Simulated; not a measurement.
# Structural relaxation of K2LiAlF6(110) slab with NH3 (100 atoms), part 2 of 3

Wanted: the relaxed structure of K2LiAlF6(110) slab with NH3 (100 atoms) and its electronic structure.

Kohn-Sham DFT, PBE+D3(BJ), PAW (set soft_2), plane waves.

So far. Step 2 (Single point at the start): Neighbours are counted within 3.23 Å (F-K), 2.33 Å (F-Al), 2.46 Å (F-Li), 3.21 Å (K-N), 1.27 Å (H-N), 2.33 Å (Li-N).

## 3. Relaxation

The atoms are relaxed in the fixed cell, aiming at the force tolerance of the input.

Contents of input.yaml:

```yaml
crystal:
  lattice:
    - [7.842, 0.0, 0.0]
    - [0.0, 11.09026, 0.0]
    - [0.0, 0.0, 28.281]
  atoms:
    [... the 100 atom lines of step 2 ...]
kpoints:
  mp_grid: { grid: [2, 1, 1] }
hamiltonian:
  xc: pbe
  dispersion: d3bj
scf:
  occupations: { method: fermi_dirac, width: 0.05 }
output:
  forces: true
relax:
  f_tol: 0.03
  max_steps: 60
  constraints:
    - { sites: [0, 1, 4, 5, 10, 11, 12, 15, 16, 17, 18, 19, 20, 21, 23, 25, 29, 31, 34, 35, 36, 37, 38, 39], fix: xyz }
```

The run is started by

```
$ dft run input.yaml --threads 4 --pin off --max-ram 8192MiB --backend cpu --events-out ev --progress --plain --runs-dir out
```

Numbers of over 12 decimals in the logs are rounded to 6 here.

Log:

```text
[...]
Crystal: 100 atoms, lattice volume = 2459.593 Å³
Basis set: ecut = 420 eV, 48101 PW (Γ), exchange–correlation on 108×150×384 points (8 copies of the dense FFT grid, shifted against one another)
Bands: 384, of which v1, the nominal top of the filled ones, is band 284 counted from 1 (283 counted from 0)
Symmetry: 1 space group operations
[...]
k-points: 2
[...]
SCF iter   1: F=—  HF=-71629.189087 eV  |F-HF|=—  |Δ(HF+E_count)|=         —  Δρ=1.85e-3  dr2=1.98e-1  ethr=1.77e-3  ⟨swp⟩=6.0  Hψ=3384  notcnv=0  defer=143
[...]
SCF iter   6: F=-71629.138772 eV  HF=-71629.138774 eV  |F-HF|=2.25e-6  |Δ(HF+E_count)|=   4.26e-6  Δρ=2.53e-5  dr2=9.69e-6  ethr=3.96e-9  ⟨swp⟩=5.0  Hψ=2348  notcnv=0
SCF 1 converged in 6 iterations: F = -71629.138772 eV  dr2 = 9.69e-6
[...]
relax step   1: F+E_penalty+E_count = -71629.13877186 eV  Δ(F+E_penalty+E_count) = +0.000e0 eV  max|allowed force component| = 5.041e0 eV/Å  Δτ_max = 0.0000 Å  (6 SCF iters, dr2 threshold 2.25e-5 eV, accepted)
[...]
relax step   2: F+E_penalty+E_count = -71632.66563544 eV  Δ(F+E_penalty+E_count) = -3.527e0 eV  max|allowed force component| = 2.716e0 eV/Å  Δτ_max = 0.1997 Å  (6 SCF iters, dr2 threshold 1.00e-4 eV, accepted)
[...]
relax step   3: F+E_penalty+E_count = -71634.16671624 eV  Δ(F+E_penalty+E_count) = -1.501e0 eV  max|allowed force component| = 1.131e0 eV/Å  Δτ_max = 0.1950 Å  (6 SCF iters, dr2 threshold 1.00e-4 eV, accepted)
relax step   4: F+E_penalty+E_count = -71634.79735128 eV  Δ(F+E_penalty+E_count) = -6.306e-1 eV  max|allowed force component| = 7.651e-1 eV/Å  Δτ_max = 0.1948 Å  (5 SCF iters, dr2 threshold 1.00e-4 eV, accepted)
relax step   5: F+E_penalty+E_count = -71635.13024235 eV  Δ(F+E_penalty+E_count) = -3.329e-1 eV  max|allowed force component| = 7.290e-1 eV/Å  Δτ_max = 0.1948 Å  (6 SCF iters, dr2 threshold 1.00e-4 eV, accepted)
relax step   6: F+E_penalty+E_count = -71635.34001153 eV  Δ(F+E_penalty+E_count) = -2.098e-1 eV  max|allowed force component| = 6.840e-1 eV/Å  Δτ_max = 0.1949 Å  (5 SCF iters, dr2 threshold 1.00e-4 eV, accepted)
relax step   7: F+E_penalty+E_count = -71635.49979552 eV  Δ(F+E_penalty+E_count) = -1.598e-1 eV  max|allowed force component| = 4.761e-1 eV/Å  Δτ_max = 0.2000 Å  (6 SCF iters, dr2 threshold 1.00e-4 eV, accepted)
relax step   8: F+E_penalty+E_count = -71635.59936124 eV  Δ(F+E_penalty+E_count) = -9.957e-2 eV  max|allowed force component| = 3.328e-1 eV/Å  Δτ_max = 0.2000 Å  (6 SCF iters, dr2 threshold 1.00e-4 eV, accepted)
relax step   9: F+E_penalty+E_count = -71635.70111167 eV  Δ(F+E_penalty+E_count) = -1.018e-1 eV  max|allowed force component| = 1.520e-1 eV/Å  Δτ_max = 0.2000 Å  (6 SCF iters, dr2 threshold 5.37e-5 eV, accepted)
relax step  10: F+E_penalty+E_count = -71635.75497655 eV  Δ(F+E_penalty+E_count) = -5.386e-2 eV  max|allowed force component| = 5.531e-2 eV/Å  Δτ_max = 0.2000 Å  (7 SCF iters, dr2 threshold 4.82e-6 eV, accepted)
relax step  11: F+E_penalty+E_count = -71635.59910165 eV  Δ(F+E_penalty+E_count) = +1.559e-1 eV  max|allowed force component| = 1.019e0 eV/Å  Δτ_max = 0.2000 Å  (9 SCF iters, rejected (line search))
relax step  12: F+E_penalty+E_count = -71635.76561577 eV  Δ(F+E_penalty+E_count) = -1.064e-2 eV  max|allowed force component| = 2.748e-2 eV/Å  Δτ_max = 0.1000 Å  (9 SCF iters, accepted)
relax step  13: F+E_penalty+E_count = -71635.76813995 eV  Δ(F+E_penalty+E_count) = -2.524e-3 eV  max|allowed force component| = 1.831e-1 eV/Å  Δτ_max = 0.0976 Å  (9 SCF iters, accepted)
relax step  14: F+E_penalty+E_count = -71635.76965996 eV  Δ(F+E_penalty+E_count) = -1.520e-3 eV  max|allowed force component| = 5.730e-2 eV/Å  Δτ_max = 0.0267 Å  (5 SCF iters, dr2 threshold 8.28e-6 eV, accepted)
[...]
relax step  15: F+E_penalty+E_count = -71635.77101513 eV  Δ(F+E_penalty+E_count) = -1.355e-3 eV  max|allowed force component| = 1.218e-2 eV/Å  Δτ_max = 0.0367 Å  (8 SCF iters, accepted)
SCF converged after 8 iterations
Free energy (F): -71635.771015 eV
[...]
Internal energy: -71635.771015 eV  (E = F + TS)
E sigma→0 (E₀):  -71635.771015 eV
Fermi energy:    0.601615 eV
[...]
--- Forces (eV/Å), atoms counted from 1 ---
  atom   1  K     -0.69045615     0.00389899    -0.61934961
  atom   2  K     -0.80324480     0.10683355    -0.57876589
  atom   3  K     -0.00019723     0.00000091     0.00018441
  atom   4  K     -0.00018763     0.00006864     0.00048890
  atom   5  K      0.80219217    -0.06325077    -0.57997204
  atom   6  K      0.80735488     0.14788494    -0.62309425
  atom   7  K     -0.00090458    -0.00057112     0.00053082
  atom   8  K      0.00083375     0.00082452    -0.00029139
  atom   9  Li     0.00057636     0.00136134    -0.00045320
  atom  10  Li     0.00090824    -0.00125471     0.00042110
  atom  11  Li     0.04903394    -0.14438616     0.96582255
  atom  12  Li     0.04002435     0.00688140     0.86624585
  atom  13  Al    -0.27592889     0.61665363    -3.49876704
  atom  14  Al    -0.00104888    -0.00251842     0.00043700
[...]
atom  99  H     -0.00610112    -0.00340672    -0.00113822
  atom 100  H      0.00510467    -0.00260369     0.00253311
  max |Σ_I F_I| component: 4.91e-4 eV/Å
--- Relaxed structure (15 steps of the walk, 14 accepted, 0 SCFs on fresh bases) ---
  F+E_penalty+E_count = -71635.77101513 eV   max|allowed force component| = 1.218e-2 eV/Å
  atoms:
    - { symbol: K, position: [0.247520, 0.75126, 0.329210] }
    - { symbol: K, position: [0.248880, 0.246010, 0.32873] }
    - { symbol: K, position: [0.753109, 0.499474, 0.427618] }
    - { symbol: K, position: [0.753362, 1.000710, 0.427718] }
[...]
- { symbol: H, position: [0.209995, 0.499902, 0.763280] }
```

Wall time 8.8 min (4 threads of Arm Neoverse V2, shared host); peak memory 4.9 GiB; 34 min of CPU time.

Relaxation path:

```tsv
step	energy less that of the first step (eV)	largest force component, free atoms (eV/Å)
1	0.0000	5.0408
2	-3.5269	2.7162
3	-5.0279	1.1308
4	-5.6586	0.7651
5	-5.9915	0.7290
6	-6.2012	0.6840
7	-6.3610	0.4761
8	-6.4606	0.3328
9	-6.5623	0.1520
10	-6.6162	0.0553
11	-6.4603	1.0194
12	-6.6268	0.0275
13	-6.6294	0.1831
14	-6.6309	0.0573
15	-6.6322	0.0122
```

Relaxation step 11 was tried and not accepted.

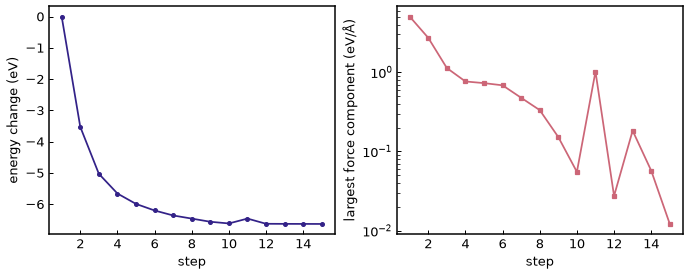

Energy and largest force along the relaxation.

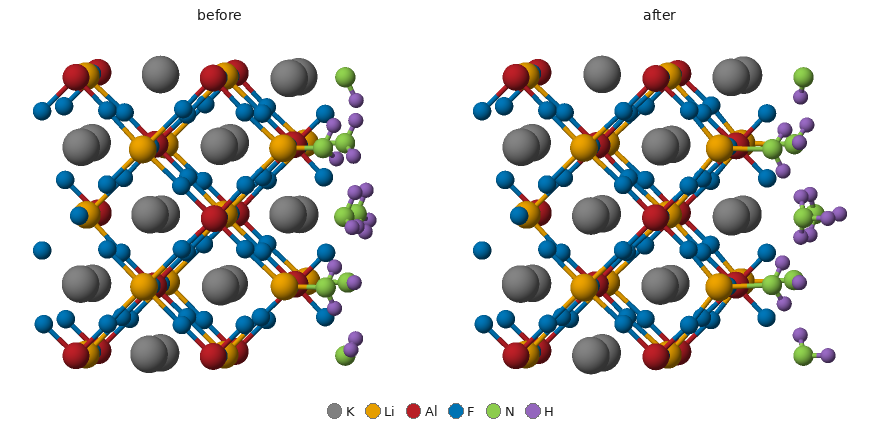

The structure before and after the relaxation, drawn at the same scale.

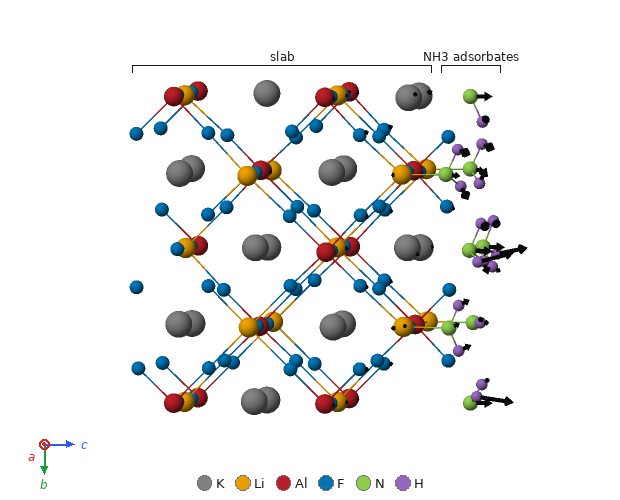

Displacements in the relaxation, scaled; the longest in the cell stands for 1.62 Å. Some periodic images of atoms are drawn too.

The atoms that moved most (Å):

```tsv
atom	dx	dy	dz	length
H84	-0.771	0.245	1.398	1.615
H94	-0.613	-0.353	1.363	1.536
H100	0.628	-0.265	1.296	1.464
N93	-0.025	0.033	0.772	0.773
H91	0.510	0.474	0.328	0.769
N81	-0.068	0.002	0.721	0.724
N97	-0.035	0.009	0.714	0.715
H92	-0.537	0.192	0.384	0.687
```

The relaxation changed the energy by -66.3 meV/atom, and atoms moved by 0.36 Å r.m.s., 1.6 Å at most.

## 4. Distances and neighbours after relaxation

Bonds before and after, by the cutoffs listed below:

```tsv
pair	bonds before	bonds after	mean before (Å)	mean after (Å)	spread before (Å)	spread after (Å)
F-K	168	168	2.776	2.781	0.044	0.046
F-Al	48	48	1.811	1.834	0.046	0.030
F-Li	40	40	2.115	2.082	0.046	0.070
K-N	3	3	2.263	2.889	0.016	0.014
H-N	15	15	1.015	1.024	0.037	0.003
Li-N	2	2	1.629	2.120	0.023	0.002
```

Normalised to the volume that the atoms fill. g(r), total and by pair (bins of 0.2 Å):

```tsv
r (Å)	total	F-F	F-K	F-H	F-Al	F-Li	F-N
1.00	1.54	0.00	0.00	0.00	0.00	0.00	0.00
1.20	0.00	0.00	0.00	0.00	0.00	0.00	0.00
1.40	0.00	0.00	0.00	0.00	0.00	0.00	0.00
1.60	0.61	0.00	0.00	0.00	0.00	0.00	0.00
1.80	1.53	0.00	0.00	0.00	19.88	0.00	0.00
2.00	0.71	0.00	0.00	0.35	0.38	8.18	0.00
2.20	0.52	0.00	0.00	0.65	0.00	4.89	0.00
2.40	0.04	0.00	0.00	0.00	0.00	0.00	0.00
2.60	1.94	6.72	0.90	0.23	0.00	0.00	0.00
2.80	2.49	0.40	14.48	0.00	0.00	0.00	0.82
3.00	1.10	3.47	0.00	0.66	0.00	0.00	1.81
3.20	0.13	0.00	0.00	0.15	0.00	0.00	0.00
3.40	1.25	0.00	0.00	0.33	0.00	0.00	0.00
3.60	0.48	0.77	0.00	0.65	0.00	0.00	0.68
3.80	0.58	0.51	0.00	1.04	0.00	0.00	0.00
4.00	1.01	1.75	0.00	0.23	0.00	0.00	0.27
4.20	0.62	0.43	0.00	0.04	0.00	4.10	1.56
4.40	1.57	0.00	0.00	0.54	8.96	7.91	0.00
4.60	0.67	0.04	2.31	0.39	1.30	0.07	0.00
4.80	2.15	5.46	4.47	0.52	0.00	0.00	0.68
5.00	0.72	0.35	2.53	0.73	0.00	0.00	1.01
5.20	0.20	0.00	0.00	0.39	0.00	0.00	0.90
5.40	0.40	0.38	0.00	0.67	0.00	0.00	0.08
5.60	1.43	2.92	0.00	0.62	0.00	0.40	0.57
5.80	0.84	0.00	0.00	0.71	5.06	2.55	1.49
6.00	0.76	0.42	0.02	0.44	2.09	4.46	0.19
6.20	1.46	2.17	4.73	0.51	0.04	0.07	1.11
6.40	0.69	0.72	0.21	0.48	0.00	0.00	0.72
```

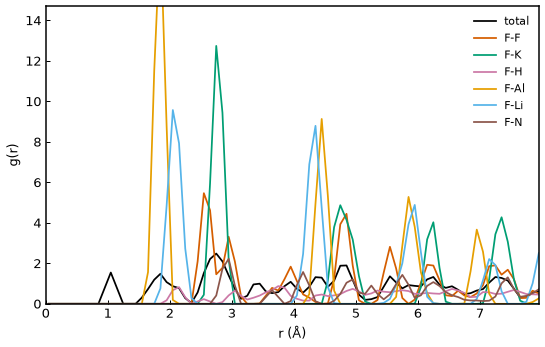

Pair distribution functions, lightly smoothed, with peaks cut at 14.

Bonds by pair of elements; cutoffs follow the first minimum of g(r), held within bounds set by covalent radii, and pairs that aren't listed don't count as bonded:

```tsv
pair A-B	cutoff (Å)	bonds	mean length (Å)	spread (Å)	shortest (Å)	B about A	A about B
F-K	3.27	168	2.78	0.046	2.62	3.5	10.5
F-Al	2.27	48	1.83	0.03	1.76	1	6
F-Li	2.46	40	2.08	0.07	1.92	0.833	5
K-N	3.33	3	2.89	0.014	2.87	0.188	0.6
H-N	1.27	15	1.02	0.003	1.02	1	3
Li-N	2.52	2	2.12	0.002	2.12	0.25	0.4
```

How many atoms have how many bonded neighbours:

```tsv
element	mean	1	3	4	5	6	9	10	12
Al	6	0	0	0	0	8	0	0	0
F	5.33	0	8	0	8	32	0	0	0
H	1	15	0	0	0	0	0	0	0
K	10.7	0	0	0	0	0	5	3	8
Li	5.25	0	0	2	2	4	0	0	0
N	4	0	0	5	0	0	0	0	0
```

Bond angles (no mean is given where the spread exceeds 20°):

```tsv
angle	count	mean (°)	spread (°)
K-F-K	224	-	-
Al-F-K	168	92.7	1.6
K-F-Li	152	87.3	1.9
F-Al-F	120	-	-
F-Li-F	84	-	-
```

Bond length by coordination (bonds to H left out):

```tsv
element	coordination	atoms	mean bond length (Å)
F	3	8	2.42
F	5	8	2.45
F	6	32	2.51
K	9	5	2.77
K	10	3	2.79
K	12	8	2.79
Li	4	2	2.10
Li	5	2	2.03
Li	6	4	2.10
```

For some of the pairs, g(r) has its first main peak near 2.59 Å (F-F), 2.78 Å (F-K), 1.83 Å (F-Al), 2.08 Å (F-Li) and 2.93 Å (F-N). By these cutoffs all Al atoms have 6, 67 % of F atoms have 6, all H atoms have 1 and 50 % of K atoms have 12 bonded neighbours.

(Part 2 of 3 ends here.)

[Logs are printed without paths, hosts, clocks, repeated set-up lines and the standing remarks that a program may print on its own settings, such as how far it seeks lower states.]

[Hosts, paths, dates, database ids (printed as entryN), source tags and the programs' standing remarks are cut or masked in the printed files.]
